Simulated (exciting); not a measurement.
# Electron–core-hole interaction in the O K spectrum of ZrO2

Aim: the O K absorption edge of ZrO2 with the electron–hole interaction treated explicitly, and what each term of the kernel does.

Main program and level: exciting sodium; X-ray absorption, core-level Bethe-Salpeter equation, exchange and statically screened direct term, Tamm-Dancoff, all-electron LAPW+lo PBE.

## 1. Starting point

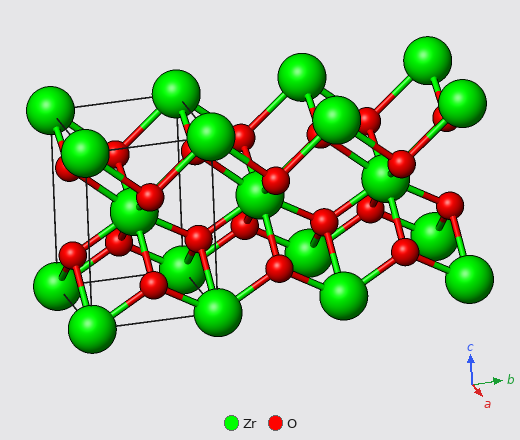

The starting structure, seen slightly off an axis (zirconium green, oxygen red). 1×3×1 cells are drawn. Some periodic images of atoms are drawn too.

As a file:

```cif
data_structure
_symmetry_space_group_name_H-M 'P 1'
_symmetry_Int_Tables_number 1
_cell_length_a 3.5961
_cell_length_b 3.5961
_cell_length_c 5.1770
_cell_angle_alpha 90.000
_cell_angle_beta 90.000
_cell_angle_gamma 90.000
_cell_volume 66.95
loop_
_atom_site_label
_atom_site_type_symbol
_atom_site_fract_x
_atom_site_fract_y
_atom_site_fract_z
_atom_site_occupancy
Zr1 Zr 0.50000 0.50000 0.50000 1
Zr2 Zr 0.00000 0.00000 0.00000 1
O3 O 0.50000 0.00000 0.79700 1
O4 O 0.50000 0.00000 0.29700 1
O5 O 0.00000 0.50000 0.70300 1
O6 O 0.00000 0.50000 0.20300 1
```

Differences between curves are given as r.m.s. difference over r.m.s. height.

## 2. The self-consistent potential

The species files are the program's own, with muffin-tin radii set in the input.

Input file input.xml:

```
<input>
  <title>ZrO2</title>
  <structure speciespath="." autormt="false" epslat="1.0e-5">
    <crystal>
      <basevect>6.7956441155 0.0000000000 0.0000000000</basevect>
      <basevect>0.0000000000 6.7956441155 0.0000000000</basevect>
      <basevect>0.0000000000 0.0000000000 9.7831121454</basevect>
    </crystal>
    <species speciesfile="Zr.xml" rmt="2.213">
      <atom coord="0.5000000000 0.5000000000 0.5000000000"/>
      <atom coord="0.0000000000 0.0000000000 0.0000000000"/>
    </species>
    <species speciesfile="O.xml" rmt="1.604">
      <atom coord="0.5000000000 0.0000000000 0.7970000000"/>
      <atom coord="0.5000000000 0.0000000000 0.2970000000"/>
      <atom coord="0.0000000000 0.5000000000 0.7030000000"/>
      <atom coord="0.0000000000 0.5000000000 0.2030000000"/>
    </species>
  </structure>
  <groundstate do="fromscratch" xctype="GGA_PBE" ngridk="4 4 3" rgkmax="7" gmaxvr="14" nempty="8" swidth="0.001" maxscl="100" epsengy="1e-5"/>
</input>
```

Started as:

```
$ OMP_NUM_THREADS=1 mpirun -n 2 exciting
```

Numbers of over 12 decimals in the logs are rounded to 6 here.

What it wrote:

```text
EXCITING SODIUM started
********************************************************************************
* Ground-state run starting from atomic densities                              *
********************************************************************************
+ Starting initialization                                                      +
[... lattice and species ...]
 Spin treatment                             :    spin-unpolarised
 Number of Bravais lattice symmetries       :      16
[...]
valence-band maximum at    4      0.2500  0.2500  0.0000
     conduction-band minimum at    1      0.0000  0.0000  0.0000
+ Self-consistent loop stopped                                                 +
 STATE.OUT is written
********************************************************************************
* Groundstate module stopped                                                   *
********************************************************************************
 Total time spent (seconds)                 :        72.44
| EXCITING SODIUM stopped                                                      =
[key lines of the parts left out:]
Total energy                               :     -7499.91890961
Fermi energy                               :         0.35527487
```

Elapsed: 74 s, on 2 MPI ranks of Arm Neoverse V2, shared host.

The mesh shows a gap of 4.03 eV. Core levels (Dirac, from the valence top):

```tsv
atom	level	energy (eV)
Zr	2s1/2	-2461.4
Zr	2p1/2	-2252.5
Zr	2p3/2	-2166.6
Zr	3s1/2	-397.5
Zr	3p1/2	-319.8
Zr	3p3/2	-306.1
Zr	3d3/2	-169.1
Zr	3d5/2	-166.6
O	1s1/2	-503.6
```

## 3. A richer basis for the empty states

Each species file gets more local orbitals, built from u and its energy derivative at 0.15 Ha and u at 0.9 Ha.

input.xml is that of step 2.

Input file SPECIES.xml, added lines:

```
<lo l="L">  <!-- L = 0, 1, 2 -->
  <wf matchingOrder="0" trialEnergy="0.1500" searchE="false"/>
  <wf matchingOrder="1" trialEnergy="0.1500" searchE="false"/>
  <wf matchingOrder="0" trialEnergy="0.9000" searchE="false"/>
</lo>
```

Started as:

```
$ OMP_NUM_THREADS=1 mpirun -n 2 exciting
```

What it wrote:

```text
EXCITING SODIUM started
********************************************************************************
* Ground-state run starting from atomic densities                              *
********************************************************************************
+ Starting initialization                                                      +
[... lattice and species ...]
 Spin treatment                             :    spin-unpolarised
 Number of Bravais lattice symmetries       :      16
[...]
valence-band maximum at    4      0.2500  0.2500  0.0000
     conduction-band minimum at    1      0.0000  0.0000  0.0000
+ Self-consistent loop stopped                                                 +
 STATE.OUT is written
********************************************************************************
* Groundstate module stopped                                                   *
********************************************************************************
 Total time spent (seconds)                 :        74.53
| EXCITING SODIUM stopped                                                      =
[key lines of the parts left out:]
Total energy                               :     -7499.92061076
Fermi energy                               :         0.35581988
```

It took 76 s on 2 MPI ranks.

Against the first ground state the total energy moves by -8 meV an atom and the gap by 0.00 eV.

## 4. Screening, kernels and BSE for O atom 3

The absorber has 2 Zr at 2.08 Å and 2 Zr at 2.37 Å (distorted tetrahedral, site symmetry 2mm).

Edit input.xml of step 3 so:

```diff
@@ -19,3 +19,20 @@
   </structure>
-  <groundstate do="fromscratch" xctype="GGA_PBE" ngridk="4 4 3" rgkmax="7" gmaxvr="14" nempty="8" swidth="0.001" maxscl="100" epsengy="1e-5"/>
+  <groundstate do="skip" xctype="GGA_PBE" ngridk="4 4 3" rgkmax="7" gmaxvr="14" nempty="8" swidth="0.001" maxscl="100" epsengy="1e-5"/>
+  <xs xstype="BSE" ngridk="4 4 3" ngridq="4 4 3" vkloff="0.097 0.273 0.493" rgkmax="7" nempty="39" gqmax="3" lmaxapwwf="5" lmaxemat="2" broad="0.01654" tevout="true">
+    <energywindow intv="18.213 19.830" points="439"/>
+    <screening screentype="full" nempty="60"/>
+    <BSE xas="true" xasspecies="2" xasatom="1" xasedge="K" bsetype="singlet" nstlxas="1 35"/>
+    <qpointset>
+      <qpoint>0 0 0</qpoint>
+    </qpointset>
+    <plan>
+      <doonly task="xsgeneigvec"/>
+      <doonly task="writepmatxs"/>
+      <doonly task="scrgeneigvec"/>
+      <doonly task="scrwritepmat"/>
+      <doonly task="screen"/>
+      <doonly task="scrcoulint"/>
+      <doonly task="exccoulint"/>
+    </plan>
+  </xs>
 </input>
```

Input file input.xml for the last start (plan only):

```
  <plan>
    <doonly task="bse"/>
  </plan>
```

Started as:

```
$ OMP_NUM_THREADS=1 mpirun -n 2 exciting
$ OMP_NUM_THREADS=2 exciting
```

What it wrote:

```text
| EXCITING SODIUM started for task xsgeneigvec ( 301)                          =
One-shot GS runs for BSE calculations
One-shot GS runs for k+qmt/2 grids
Info(xsgeneigvec): Generating eigenvectors for Q-point      1
Info(xsgeneigvec): Generation of eigenvectors finished
| EXCITING SODIUM started for task writepmatxs ( 320)                          =
Info(writepmatxs): Momentum matrix elements finished
| EXCITING SODIUM started for task scrgeneigvec ( 401)                         =
One-shot GS runs for BSE calculations
One-shot GS runs for k+qmt/2 grids
[...]
Info(setup_bse_block): Setting up RR part of hamiltonian
Info(setup_bse_block): Singlet spin state
Info(bse): Diagonalizing RR Hamiltonian (TDA)
Info(bse): Invoking Lapack routine ZHEEVR
      3360 eigen solutions found in the interval:
         i1=       1 i2=    3360
Info(bse): Writing excition energies and oscillator strengths to text file.
Info(makespectrum_dist): Making spectrum using formula for coupling with time reversed AR basis.
Info(makespectrum_dist): Using formalism for vanishing momentum transfer.
Info(writederived): Writing quantities derived from the macroscopic dielectric function.
Info(bselauncher): Spectrum finished for iqmt=  1
Info(bselauncher): All done for BSE type singlet
```

The job ended after 28 min (2 MPI ranks).

Wall time by task: xsgeneigvec 18 s, writepmatxs 8.6 s, scrgeneigvec 18 s, scrwritepmat 5.4 s, screen 6.1 min, scrcoulint 10 min, exccoulint 10 min, bse 27 s.

The O K spectrum of O atom 3 (energy from the Kohn–Sham onset, core level to the lowest empty state found on the meshes used, 507.61 eV; the ground-state mesh sets it, and the shifted mesh has its lowest transition 0.16 eV above it; Im ε scaled to the maximum of the singlet run; cut below the end of the band set):

```tsv
E (eV)	isotropic	ε ⊥ c	ε ∥ c
-5.0	0.02	0.02	0.02
-4.0	0.03	0.03	0.03
-3.0	0.05	0.05	0.05
-2.0	0.12	0.12	0.11
-1.0	0.57	0.57	0.56
0.0	0.59	0.61	0.54
1.0	0.40	0.39	0.40
2.0	0.99	1.06	0.87
3.0	0.77	0.75	0.82
4.0	0.43	0.40	0.50
5.0	0.31	0.30	0.33
6.0	0.26	0.27	0.25
7.0	0.19	0.20	0.19
8.0	0.16	0.17	0.14
9.0	0.39	0.42	0.33
10.0	0.37	0.38	0.35
11.0	0.33	0.32	0.34
12.0	0.44	0.42	0.48
13.0	0.27	0.27	0.27
14.0	0.24	0.23	0.25
15.0	0.29	0.29	0.29
16.0	0.23	0.23	0.24
17.0	0.16	0.17	0.14
18.0	0.17	0.19	0.13
19.0	0.22	0.21	0.25
20.0	0.28	0.26	0.32
21.0	0.26	0.26	0.25
22.0	0.20	0.19	0.21
```

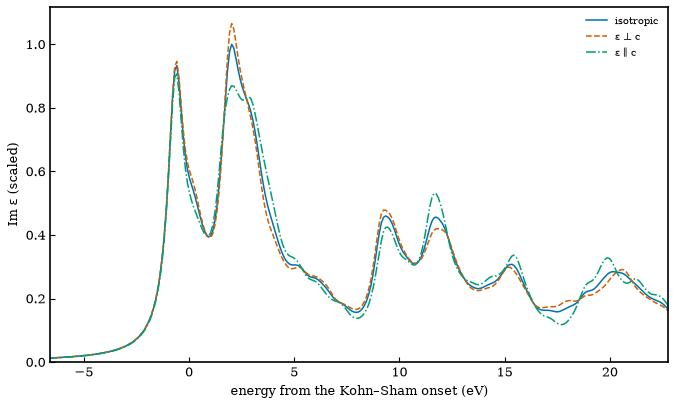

The O K edge of O atom 3.

Maxima (height): -0.6 eV (0.93), 2.0 eV (1.00), 9.3 eV (0.46), 11.8 eV (0.46), 15.3 eV (0.31) and 20.2 eV (0.28).

The Hamiltonian has 3360 rows. The lowest groups of eigenvalues and the brightest ones, on the scale above (the program counts from the shifted mesh's onset, 0.16 eV higher). Core spinors bring spin-forbidden partners, so dark means forbidden by spin or by symmetry, and the shifted mesh splits states that symmetry would keep together:

```tsv
energy (eV)	states within 10 meV	relative strength
-0.679	1	dark
-0.655	1	dark
-0.637	2	1.00
-0.575	2	0.016
-0.464	2	0.017
-0.271	2	9.9e-4
1.627	2	0.12
1.843	1	0.15
1.954	1	0.22
2.035	4	0.078
9.118	2	0.14
9.557	4	0.087
```

## 5. Independent particles

Edit input.xml of step 4 so:

```diff
@@ -23,3 +23,3 @@
     <screening screentype="full" nempty="60"/>
-    <BSE xas="true" xasspecies="2" xasatom="1" xasedge="K" bsetype="singlet" nstlxas="1 35"/>
+    <BSE xas="true" xasspecies="2" xasatom="1" xasedge="K" bsetype="IP" nstlxas="1 35"/>
     <qpointset>
@@ -28,9 +28,3 @@
     <plan>
-      <doonly task="xsgeneigvec"/>
-      <doonly task="writepmatxs"/>
-      <doonly task="scrgeneigvec"/>
-      <doonly task="scrwritepmat"/>
-      <doonly task="screen"/>
-      <doonly task="scrcoulint"/>
-      <doonly task="exccoulint"/>
+      <doonly task="bse"/>
     </plan>
```

Started as:

```
$ OMP_NUM_THREADS=2 exciting
```

What it wrote:

```text
| EXCITING SODIUM started for task bse ( 445)                                  =
Info(bselauncher): Init time:    0.734567
Info(bselauncher): Setting up and diagonalizing BSE Hamiltonian.
Info(bselauncher): Using momentum transfer vectors from list :   1 to  1
Info(bselauncher): Distributing qmt-points over   1 processes.
Info(bselauncher): BSE type: IP
Info(bselauncher): Momentum transfer list index: iqmt=  1
Info(bselauncher): Momentum transfer: vqmtl=   0.000   0.000   0.000
Info(bse): Inspecting occupations...
Info(setranges_modxs): Number of non-reduced k-points:       48
[...]
highest unoccupied state:  59
  Opening gap with a scissor of:      0.000/H      0.000/eV
Info(select_transitions): Number of participating transitions:    3360
Info(bse): Selecting transitions...
Info(bse):bsegap (eV):   507.762296
Info(bse): IP requested, nothing much to do
Info(bse): Writing excition energies and oscillator strengths to text file.
Info(makespectrum_dist): Making spectrum using formula for coupling with time reversed AR basis.
Info(makespectrum_dist): Using formalism for vanishing momentum transfer.
Info(writederived): Writing quantities derived from the macroscopic dielectric function.
Info(bselauncher): Spectrum finished for iqmt=  1
Info(bselauncher): All done for BSE type IP
```

The job ended after 1.5 s (2 threads).

Maxima (height): 1.1 eV (0.54), 4.7 eV (0.80), 13.0 eV (0.53), 16.3 eV (0.41) and 21.8 eV (0.38); 1 lower ones aren't listed. Against the singlet run the r.m.s. difference is 67 %. Moving the earlier curve by +1.8 eV leaves 31 %. The highest maximum lies at 4.7 eV (0.80), against 2.0 eV (1.00).

## 6. Exchange alone

Edit input.xml of step 5 so:

```diff
@@ -23,3 +23,3 @@
     <screening screentype="full" nempty="60"/>
-    <BSE xas="true" xasspecies="2" xasatom="1" xasedge="K" bsetype="IP" nstlxas="1 35"/>
+    <BSE xas="true" xasspecies="2" xasatom="1" xasedge="K" bsetype="RPA" nstlxas="1 35"/>
     <qpointset>
```

Started as:

```
$ OMP_NUM_THREADS=2 exciting
```

What it wrote:

```text
| EXCITING SODIUM started for task bse ( 445)                                  =
Info(bselauncher): Init time:    0.736410
Info(bselauncher): Setting up and diagonalizing BSE Hamiltonian.
Info(bselauncher): Using momentum transfer vectors from list :   1 to  1
Info(bselauncher): Distributing qmt-points over   1 processes.
Info(bselauncher): BSE type: RPA
Info(bselauncher): Momentum transfer list index: iqmt=  1
Info(bselauncher): Momentum transfer: vqmtl=   0.000   0.000   0.000
Info(bse): Inspecting occupations...
Info(setranges_modxs): Number of non-reduced k-points:       48
[...]
Info(setup_bse_block): Setting up RR part of hamiltonian
Info(setup_bse_block): Using RPA approximation
Info(bse): Diagonalizing RR Hamiltonian (TDA)
Info(bse): Invoking Lapack routine ZHEEVR
      3360 eigen solutions found in the interval:
         i1=       1 i2=    3360
Info(bse): Writing excition energies and oscillator strengths to text file.
Info(makespectrum_dist): Making spectrum using formula for coupling with time reversed AR basis.
Info(makespectrum_dist): Using formalism for vanishing momentum transfer.
Info(writederived): Writing quantities derived from the macroscopic dielectric function.
Info(bselauncher): Spectrum finished for iqmt=  1
Info(bselauncher): All done for BSE type RPA
```

Wall time 27 s (2 threads).

Maxima (height): 1.1 eV (0.52), 4.7 eV (0.79), 13.0 eV (0.53), 16.3 eV (0.42) and 21.8 eV (0.39); 1 lower ones aren't listed. The spectrum differs from the independent-particle run by 3 % r.m.s.

## 7. Broadening

Changed against the first singlet run: half width (eV) from 0.45 to 1.35.

Edit input.xml of step 6 so:

```diff
@@ -20,6 +20,6 @@
   <groundstate do="skip" xctype="GGA_PBE" ngridk="4 4 3" rgkmax="7" gmaxvr="14" nempty="8" swidth="0.001" maxscl="100" epsengy="1e-5"/>
-  <xs xstype="BSE" ngridk="4 4 3" ngridq="4 4 3" vkloff="0.097 0.273 0.493" rgkmax="7" nempty="39" gqmax="3" lmaxapwwf="5" lmaxemat="2" broad="0.01654" tevout="true">
+  <xs xstype="BSE" ngridk="4 4 3" ngridq="4 4 3" vkloff="0.097 0.273 0.493" rgkmax="7" nempty="39" gqmax="3" lmaxapwwf="5" lmaxemat="2" broad="0.04961" tevout="true">
     <energywindow intv="18.213 19.830" points="439"/>
     <screening screentype="full" nempty="60"/>
-    <BSE xas="true" xasspecies="2" xasatom="1" xasedge="K" bsetype="RPA" nstlxas="1 35"/>
+    <BSE xas="true" xasspecies="2" xasatom="1" xasedge="K" bsetype="singlet" nstlxas="1 35"/>
     <qpointset>
```

Started as:

```
$ OMP_NUM_THREADS=2 exciting
```

What it wrote:

```text
| EXCITING SODIUM started for task bse ( 445)                                  =
Info(bselauncher): Init time:    0.736928
Info(bselauncher): Setting up and diagonalizing BSE Hamiltonian.
Info(bselauncher): Using momentum transfer vectors from list :   1 to  1
Info(bselauncher): Distributing qmt-points over   1 processes.
Info(bselauncher): BSE type: singlet
Info(bselauncher): Momentum transfer list index: iqmt=  1
Info(bselauncher): Momentum transfer: vqmtl=   0.000   0.000   0.000
Info(bse): Inspecting occupations...
[...]
Info(setup_bse_block): Setting up RR part of hamiltonian
Info(setup_bse_block): Singlet spin state
Info(bse): Diagonalizing RR Hamiltonian (TDA)
Info(bse): Invoking Lapack routine ZHEEVR
      3360 eigen solutions found in the interval:
         i1=       1 i2=    3360
Info(bse): Writing excition energies and oscillator strengths to text file.
Info(makespectrum_dist): Making spectrum using formula for coupling with time reversed AR basis.
Info(makespectrum_dist): Using formalism for vanishing momentum transfer.
Info(writederived): Writing quantities derived from the macroscopic dielectric function.
Info(bselauncher): Spectrum finished for iqmt=  1
Info(bselauncher): All done for BSE type singlet
```

The job ended after 28 s (2 threads).

Against the singlet run the r.m.s. difference is 28 %. The highest maximum lies at 2.3 eV (0.62), against 2.0 eV (1.00). Only the width of each line changes; the area stays. A table step wider than the lines misses their tops.

```tsv
E (eV)	first run	this run
-11.0	0.01	0.02
-10.0	0.01	0.02
-9.0	0.01	0.02
-8.0	0.01	0.03
-7.0	0.01	0.03
-6.0	0.01	0.04
-5.0	0.02	0.06
-4.0	0.03	0.08
-3.0	0.05	0.13
-2.0	0.12	0.23
-1.0	0.57	0.41
0.0	0.59	0.49
1.0	0.40	0.51
2.0	0.99	0.61
3.0	0.77	0.57
4.0	0.43	0.44
5.0	0.31	0.34
6.0	0.26	0.29
7.0	0.19	0.25
8.0	0.16	0.25
9.0	0.39	0.31
10.0	0.37	0.33
11.0	0.33	0.33
12.0	0.44	0.33
13.0	0.27	0.29
14.0	0.24	0.26
15.0	0.29	0.25
16.0	0.23	0.23
17.0	0.16	0.20
18.0	0.17	0.20
19.0	0.22	0.21
20.0	0.28	0.23
21.0	0.26	0.22
22.0	0.20	0.19
```

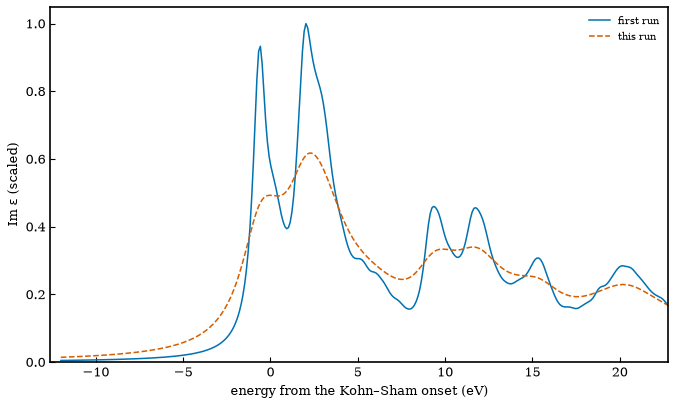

This run beside the first singlet run.

(Continued in part 2 of 2.)

[Banner, clock and machine lines of the logs are left out without a mark of their own.]

[Logs are printed without paths, hosts, clocks, repeated set-up lines and the standing remarks that a program may print on its own settings, such as how far it seeks lower states.]

[Hosts, paths, dates, database ids (printed as entryN), source tags and the programs' standing remarks are cut or masked in the printed files.]
